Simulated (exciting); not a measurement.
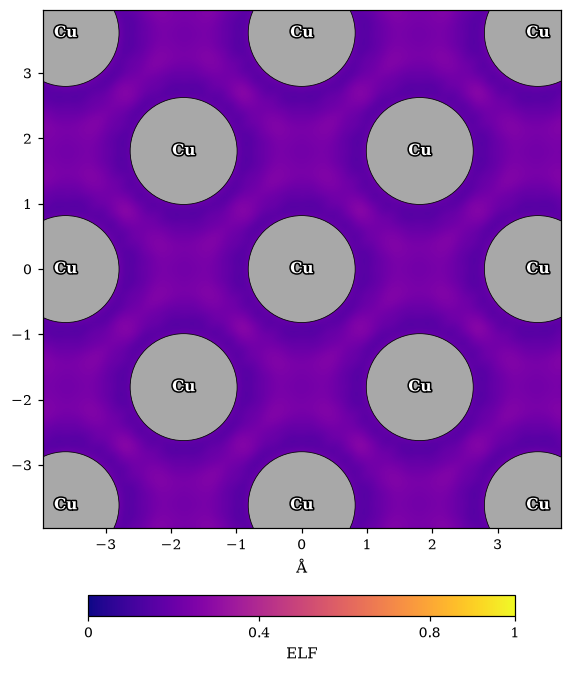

*Cu. Electron localisation function on the (010) plane of the conventional cell. Grey discs cover the atomic cores.*

Space group Fm-3m.

Method: exciting sodium, Kohn-Sham DFT of a periodic cell, PBE, all-electron LAPW+lo, shipped species files.

The calculation treats all electrons.

Q: Read the bonding off the picture.

A: The plane passes through Cu nuclei.
Cu–Cu (2.56 Å): the ELF is about 0.25 at the midpoint (no shared electron pair shows on this line).

The PBE single point behind this needed 33 s of wall time on one thread of Arm Neoverse V2. Launch command: `OMP_NUM_THREADS=1 exciting_smp`. The host was shared with other jobs.
